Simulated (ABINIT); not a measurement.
# Ag (Silver): phonons and their coupling to the electrons, part 3 of 5

Wanted: the coupling constant λ of Ag (Silver) at ambient pressure.

ABINIT 10.8.3; DFT PBEsol, scalar-relativistic, plane waves, PseudoDojo norm-conserving pseudopotentials.

So far. Step 3 (Relaxation): The volume changes by -2.2 % in this run and stands -2.2 % from the first cell. Step 4 (Ground state): The cell stands at -2.0 GPa: the relaxation ran with a smoothed and higher cutoff, and the difference is a stress of the finite basis. The relaxed cell has a = 4.055 Å (conventional setting).

## (7) Interpolated phonon bands

anaddb transforms the dynamical matrices to force constants and back along the path; points of the mesh come back as solved, but for the sum rule and, in polar crystals, the LO-TO term at Γ; the rest is interpolation.

anaddb.abi reads:

```
ddb_filepath "all_DDB"
output_file "anaddb.abo"
outdata_prefix "anaddb"
ifcflag 1
ngqpt 4 4 4
nqshft 1
q1shft 0.0 0.0 0.0
asr 1
chneut 0
dipdip 0
dipquad 0
quadquad 0
enunit 0
eivec 0
nph1l 62
qph1l 
    0.0 0.0 0.0 1.0
    0.05 0.0 0.05 1.0
    0.1 0.0 0.1 1.0
    0.15 0.0 0.15 1.0
    0.2 0.0 0.2 1.0
    0.25 0.0 0.25 1.0
    0.3 0.0 0.3 1.0
    0.35 0.0 0.35 1.0
    0.4 0.0 0.4 1.0
    0.45 0.0 0.45 1.0
    0.5 0.0 0.5 1.0
    0.5125 0.025 0.5125 1.0
    0.525 0.05 0.525 1.0
    0.5375 0.075 0.5375 1.0
    0.55 0.1 0.55 1.0
    0.5625 0.125 0.5625 1.0
    0.575 0.15 0.575 1.0
    0.5875 0.175 0.5875 1.0
    0.6 0.2 0.6 1.0
    0.6125 0.225 0.6125 1.0
    0.625 0.25 0.625 1.0
    0.375 0.375 0.75 1.0
    0.3375 0.3375 0.675 1.0
    0.3 0.3 0.6 1.0
    0.2625 0.2625 0.525 1.0
    0.225 0.225 0.45 1.0
    0.1875 0.1875 0.375 1.0
    0.15 0.15 0.3 1.0
    0.1125 0.1125 0.225 1.0
    0.075 0.075 0.15 1.0
    0.0375 0.0375 0.075 1.0
    0.0 0.0 0.0 1.0
    0.05 0.05 0.05 1.0
    0.1 0.1 0.1 1.0
    0.15 0.15 0.15 1.0
    0.2 0.2 0.2 1.0
    0.25 0.25 0.25 1.0
    0.3 0.3 0.3 1.0
    0.35 0.35 0.35 1.0
    0.4 0.4 0.4 1.0
    0.45 0.45 0.45 1.0
    0.5 0.5 0.5 1.0
    0.5 0.475 0.525 1.0
    0.5 0.45 0.55 1.0
    0.5 0.425 0.575 1.0
    0.5 0.4 0.6 1.0
    0.5 0.375 0.625 1.0
    0.5 0.35 0.65 1.0
    0.5 0.325 0.675 1.0
    0.5 0.3 0.7 1.0
    0.5 0.275 0.725 1.0
    0.5 0.25 0.75 1.0
    0.5 0.225 0.725 1.0
    0.5 0.2 0.7 1.0
    0.5 0.175 0.675 1.0
    0.5 0.15 0.65 1.0
    0.5 0.125 0.625 1.0
    0.5 0.1 0.6 1.0
    0.5 0.075 0.575 1.0
    0.5 0.05 0.55 1.0
    0.5 0.025 0.525 1.0
    0.5 0.0 0.5 1.0
```

mrgddb.in reads:

```
all_DDB
merged
8
dfpt_gammao_DDB
dfpt_qo_DS1_DDB
dfpt_qo_DS2_DDB
dfpt_qo_DS3_DDB
dfpt_qo_DS4_DDB
dfpt_qo_DS5_DDB
dfpt_qo_DS6_DDB
dfpt_qo_DS7_DDB
```

On the command line:

```bash
$ mrgddb < mrgddb.in > mrgddb.log
$ OMP_NUM_THREADS=1 anaddb anaddb.abi > anaddb.log
```

Numbers of over 12 decimals in the logs are rounded to 6 here.

anaddb.abo, the main output file:

```text
[banners, grids, parts of the stress and lines that vanish by symmetry left out]
-outvars_anaddb: echo values of input variables ----------------------

 Flags :
[...]
Phonon wavevector (reduced coordinates) :  0.00000  0.00000  0.00000
 Phonon energies in Hartree :
[...]
Phonon frequencies in cm-1    :
-  0.000000E+00  0.000000E+00  0.000000E+00
[...]
Phonon wavevector (reduced coordinates) :  0.05000  0.00000  0.05000
 Phonon energies in Hartree :
[...]
Phonon frequencies in cm-1    :
-  1.753170E+01  1.753170E+01  2.933147E+01
[...]
Phonon wavevector (reduced coordinates) :  0.10000  0.00000  0.10000
 Phonon energies in Hartree :
[...]
Phonon frequencies in cm-1    :
-  3.505473E+01  3.505473E+01  5.796043E+01
[...]
Phonon wavevector (reduced coordinates) :  0.15000  0.00000  0.15000
 Phonon energies in Hartree :
[...]
Phonon frequencies in cm-1    :
-  5.220240E+01  5.220240E+01  8.500062E+01
[...]
Phonon wavevector (reduced coordinates) :  0.20000  0.00000  0.20000
 Phonon energies in Hartree :
[...]
Phonon frequencies in cm-1    :
-  6.825879E+01  6.825879E+01  1.094230E+02
  Phonon wavevector (reduced coordinates) :  0.25000  0.00000  0.25000
 Phonon energies in Hartree :
[...]
Phonon frequencies in cm-1    :
-  8.249124E+01  8.249124E+01  1.303188E+02
  Phonon wavevector (reduced coordinates) :  0.30000  0.00000  0.30000
 Phonon energies in Hartree :
[...]
Phonon frequencies in cm-1    :
-  9.446119E+01  9.446119E+01  1.471716E+02
  Phonon wavevector (reduced coordinates) :  0.35000  0.00000  0.35000
 Phonon energies in Hartree :
[...]
Phonon frequencies in cm-1    :
-  1.040402E+02  1.040402E+02  1.599212E+02
  Phonon wavevector (reduced coordinates) :  0.40000  0.00000  0.40000
 Phonon energies in Hartree :
[...]
Phonon frequencies in cm-1    :
-  1.111683E+02  1.111683E+02  1.687871E+02
  Phonon wavevector (reduced coordinates) :  0.45000  0.00000  0.45000
 Phonon energies in Hartree :
[...]
Phonon frequencies in cm-1    :
-  1.156446E+02  1.156446E+02  1.740165E+02
  Phonon wavevector (reduced coordinates) :  0.50000  0.00000  0.50000
 Phonon energies in Hartree :
[...]
Phonon frequencies in cm-1    :
-  1.171828E+02  1.171828E+02  1.757474E+02
  Phonon wavevector (reduced coordinates) :  0.51250  0.02500  0.51250
 Phonon energies in Hartree :
[...]
Phonon frequencies in cm-1    :
-  1.170450E+02  1.174151E+02  1.755653E+02
  Phonon wavevector (reduced coordinates) :  0.52500  0.05000  0.52500
 Phonon energies in Hartree :
[...]
Phonon frequencies in cm-1    :
-  1.166340E+02  1.181076E+02  1.750209E+02
  Phonon wavevector (reduced coordinates) :  0.53750  0.07500  0.53750
 Phonon energies in Hartree :
[...]
Phonon frequencies in cm-1    :
-  1.159562E+02  1.192466E+02  1.741195E+02
[...]
Phonon wavevector (reduced coordinates) :  0.50000  0.17500  0.67500
 Phonon energies in Hartree :
[...]
Phonon frequencies in cm-1    :
-  1.138462E+02  1.326278E+02  1.597959E+02
  Phonon wavevector (reduced coordinates) :  0.50000  0.15000  0.65000
 Phonon energies in Hartree :
[...]
Phonon frequencies in cm-1    :
-  1.143488E+02  1.286380E+02  1.637014E+02
  Phonon wavevector (reduced coordinates) :  0.50000  0.12500  0.62500
 Phonon energies in Hartree :
[...]
Phonon frequencies in cm-1    :
-  1.149481E+02  1.251550E+02  1.671756E+02
  Phonon wavevector (reduced coordinates) :  0.50000  0.10000  0.60000
 Phonon energies in Hartree :
[...]
Phonon frequencies in cm-1    :
-  1.155910E+02  1.222671E+02  1.701451E+02
  Phonon wavevector (reduced coordinates) :  0.50000  0.07500  0.57500
 Phonon energies in Hartree :
[...]
Phonon frequencies in cm-1    :
-  1.162078E+02  1.200231E+02  1.725418E+02
  Phonon wavevector (reduced coordinates) :  0.50000  0.05000  0.55000
 Phonon energies in Hartree :
[...]
Phonon frequencies in cm-1    :
-  1.167218E+02  1.184356E+02  1.743045E+02
  Phonon wavevector (reduced coordinates) :  0.50000  0.02500  0.52500
 Phonon energies in Hartree :
[...]
Phonon frequencies in cm-1    :
-  1.170631E+02  1.174942E+02  1.753839E+02
  Phonon wavevector (reduced coordinates) :  0.50000  0.00000  0.50000
 Phonon energies in Hartree :
[...]
Phonon frequencies in cm-1    :
-  1.171828E+02  1.171828E+02  1.757474E+02
-
```

The job ended after 0.7 s (1 thread of AMD EPYC 7B13 (Zen 3), shared host).

This step gave:

```
lowest frequency on the path : 0 cm⁻¹
```

Anaddb. Phonon branches along the path, in cm⁻¹:

```
    point  branch 1  branch 2  branch 3
        Γ         0         0         0
        X       117       117       176
        U       105       137       159
jump to K       105       137       159
        Γ         0         0         0
        L        79        79       179
        W       113       146       146
        X       117       117       176
```

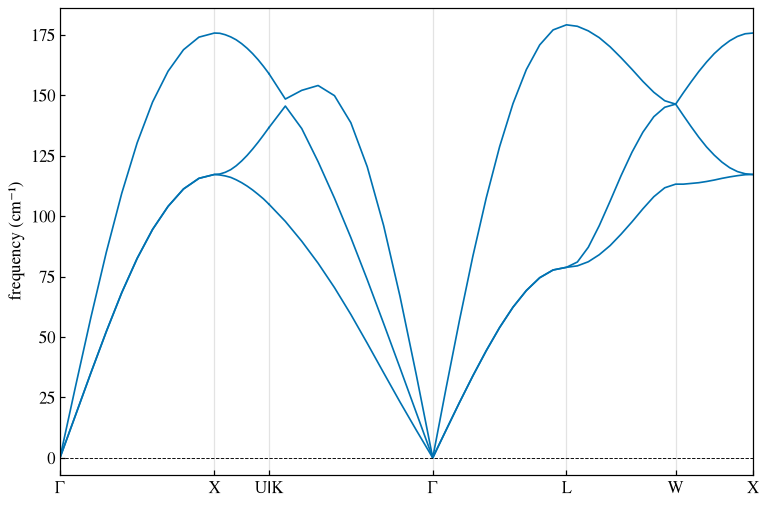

Phonon branches along the path.

All branches are real along the path.

## (8) Sums over the zone

Sums over the zone need many more wavevectors than were solved, so the interpolation is sampled on a dense mesh.

anaddb.abi reads:

```
ddb_filepath "all_DDB"
output_file "anaddb.abo"
outdata_prefix "anaddb"
ifcflag 1
ngqpt 4 4 4
nqshft 1
q1shft 0.0 0.0 0.0
asr 1
chneut 0
dipdip 0
dipquad 0
quadquad 0
prtdos 2
ng2qpt 19 19 19
dosdeltae 4.5563e-06
ntemper 11
temperinc 100.0
tempermin 0.0
```

On the command line:

```bash
$ OMP_NUM_THREADS=1 anaddb anaddb.abi > anaddb.log
```

anaddb.abo, the main output file:

```text
[banners, grids, parts of the stress and lines that vanish by symmetry left out]
-outvars_anaddb: echo values of input variables ----------------------

 Flags :
     ifcflag         1
 Miscellaneous information :
         asr         1
      chneut         0
 Interatomic Force Constants Inputs :
      dipdip         0
     dipquad         0
    quadquad         0
      ifcana         0
      ifcout         0
 Description of grid 1 :
        brav         1
       ngqpt         4         4         4
      nqshft         1
      q1shft
                     0.00000000E+00  0.00000000E+00  0.00000000E+00
 Phonon DOS information :
   dosdeltae  4.55630000E-06
    dossmear  4.55633525E-06
 Description of grid 2 (Fourier interp. or BZ sampling):
      ng2qpt        19        19        19
      ngrids         4
      q2shft         0.00000000E+00  0.00000000E+00  0.00000000E+00

================================================================================

 read the DDB information and perform some checks

  ==== Info on the Cryst% object ====
 Real(R)+Recip(G) space primitive vectors, cartesian coordinates (Bohr,Bohr^-1):
 R(1)=  0.0000000  3.8316802  3.8316802  G(1)= -0.1304911  0.1304911  0.1304911
 R(2)=  3.8316802  0.0000000  3.8316802  G(2)=  0.1304911 -0.1304911  0.1304911
 R(3)=  3.8316802  3.8316802  0.0000000  G(3)=  0.1304911  0.1304911 -0.1304911
 Unit cell volume ucvol=  1.1251172E+02 bohr^3
 Angles (23,13,12)=  6.00000000E+01  6.00000000E+01  6.00000000E+01 degrees
 Time-reversal symmetry is present
 Reduced atomic positions [iatom, xred, symbol]:
    1)    0.0000000  0.0000000  0.0000000  Ag

 DDB file with 8 blocks has been read.

================================================================================

 Calculation of the interatomic forces

       Homogeneous q point set in the B.Z.
 Grid q points  :       64
  1)   0.00000000E+00  0.00000000E+00  0.00000000E+00
  2)   2.50000000E-01  0.00000000E+00  0.00000000E+00
  3)   5.00000000E-01  0.00000000E+00  0.00000000E+00
  4)  -2.50000000E-01  0.00000000E+00  0.00000000E+00
  5)   0.00000000E+00  2.50000000E-01  0.00000000E+00
  6)   2.50000000E-01  2.50000000E-01  0.00000000E+00
  7)   5.00000000E-01  2.50000000E-01  0.00000000E+00
  8)  -2.50000000E-01  2.50000000E-01  0.00000000E+00
  9)   0.00000000E+00  5.00000000E-01  0.00000000E+00
 10)   2.50000000E-01  5.00000000E-01  0.00000000E+00
 11)   5.00000000E-01  5.00000000E-01  0.00000000E+00
 12)  -2.50000000E-01  5.00000000E-01  0.00000000E+00
 13)   0.00000000E+00 -2.50000000E-01  0.00000000E+00
 14)   2.50000000E-01 -2.50000000E-01  0.00000000E+00
[...]
58)   2.50000000E-01  5.00000000E-01 -2.50000000E-01
 59)   5.00000000E-01  5.00000000E-01 -2.50000000E-01
 60)  -2.50000000E-01  5.00000000E-01 -2.50000000E-01
 61)   0.00000000E+00 -2.50000000E-01 -2.50000000E-01
 62)   2.50000000E-01 -2.50000000E-01 -2.50000000E-01
 63)   5.00000000E-01 -2.50000000E-01 -2.50000000E-01
 64)  -2.50000000E-01 -2.50000000E-01 -2.50000000E-01

 The interatomic forces have been obtained

================================================================================

 Calculation of phonon density of states

 Average speed of sound partial sums:     0.1091634682E-02 (at units)
-                                   =           2.3882 [km/s]

 Debye frequency from partial sums:     0.8813770460E-03 (Ha)
-                                 =     0.5799182377E+01 (THz)
-Debye temperature from partial sums:     0.2783168586E+03 (K)

 Average speed of sound:     0.1051058991E-02 (at units)
-                      =           2.2994 [km/s]

 Debye frequency from DOS:     0.8486165604E-03 (Ha)
-                        =     0.5583628737E+01 (THz)
-Debye temperature from DOS:     0.2679719154E+03 (K)

-
```

Elapsed: 0.79 s, on 1 thread.

This step gave:

```yaml
share_of_modes_beyond_3i_cm_minus1_on_the_dense_interpolated_mesh: 0
zero_point_energy_per_atom: 21.31 meV
heat_capacity_at_300_k: 24.27 J/(mol atoms K)
vibrational_entropy_at_300_k: 41.62 J/(mol atoms K)
```

The phonon density of states has structure finer than the step of the table below, so its rows give means over 20 cm⁻¹, whole bins alone (the curve runs from -30 to 209 cm⁻¹). Peaks (cm⁻¹: height): 110.0: 0.0352, 162.0: 0.0489.

Tetrahedra. The phonon density of states by wavenumber; means over each step:

```
wavenumber (cm⁻¹)  phonon density of states (1/cm⁻¹/cell)
              -20                                       0
                0                                  1.5e-5
               20                                  8.7e-4
               40                                 0.00370
               60                                 0.00971
               80                                  0.0263
              100                                  0.0338
              120                                  0.0235
              140                                  0.0136
              160                                  0.0345
              180                                 0.00399
```

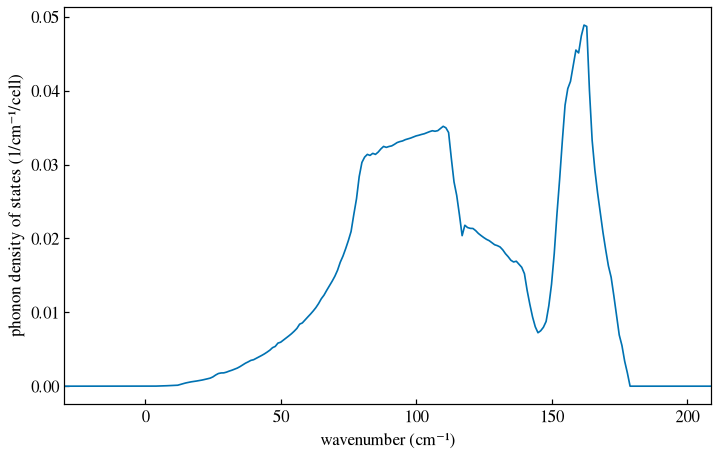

Phonon density of states, plotted against wavenumber.

Harmonic thermodynamic functions per atom, summed over the density of states scaled to three modes an atom; melting is ignored. Thermodynamic functions:

```
T (K)  F_vib (meV/atom)  S (J/mol-atom/K)  C_V (J/mol-atom/K)
    0             21.31                 0                   0
   50             20.45             5.653               11.36
  100             14.58              16.7               19.78
  200             -11.3             31.92               23.47
  300            -49.72             41.62               24.27
  400            -96.66             48.65               24.56
  500              -150             54.14                24.7
  600            -208.6             58.65               24.77
  700            -271.4             62.48               24.82
  800            -337.9             65.79               24.85
  900            -407.6             68.72               24.87
 1000            -480.2             71.34               24.88
```

At 300 K the heat capacity has reached 97 % of the Dulong-Petit value.

## (9) Levels on a dense mesh

The coupling is a sum over pairs of states at the Fermi level and needs a much denser mesh than the density does.

nscf.abi reads:

```
# bands on a dense mesh
iscf -2
getden_filepath "gso_DEN"
tolwfr 1.0d-16
nbdbuf 2
prtwf 1

# basis, mesh and filling
ecut 37.0
ngkpt 24 24 24
nshiftk 1
shiftk 0.0 0.0 0.0
istwfk *1
occopt 7
tsmear 0.01
nband 16
nstep 100
diemac 1000000.0
prtebands 0
prtgsr 0

# cell and atoms
acell 5.418814084 5.418814084 5.418814084
rprim 
    0.0 0.7071067812 0.7071067812
    0.7071067812 0.0 0.7071067812
    0.7071067812 0.7071067812 0.0
ntypat 1
znucl 47
natom 1
typat 1
xred 
    0.0 0.0 0.0
pp_dirpath "./pseudo"
pseudos "Ag.upf"
```

On the command line:

```bash
$ OMP_NUM_THREADS=1 mpirun -n 8 abinit nscf.abi > nscf.log
```

nscf.abo, the main output file:

```text
[banners, grids, parts of the stress and lines that vanish by symmetry left out]
- input  file    -> nscf.abi
- output file    -> nscf.abo
- root for input  files -> nscfi
[...]
Symmetries : space group Fm -3 m (#225); Bravais cF (face-center cubic)
[...]
mpw =        1243          nfft =       27000          nkpt =         413
[...]
== DATASET  1 ==================================================================
[...]
cutoff_energies: {ecut:  37.0, pawecutdg:  -1.0, }
[...]
-outvars: echo values of variables after computation
            acell      5.4188140840E+00  5.4188140840E+00  5.4188140840E+00 Bohr
================================================================================
```

It took 19 s on 8 MPI ranks; 2.5 min of CPU time.

[end of part 3 of 5]

[Host names and launcher messages were left out of these logs when they were recorded.]

[Logs are printed without paths, hosts, clocks, repeated set-up lines and the standing remarks that a program may print on its own settings, such as how far it seeks lower states.]

[Hosts, paths, dates, database ids (printed as entryN), source tags and the programs' standing remarks are cut or masked in the printed files.]
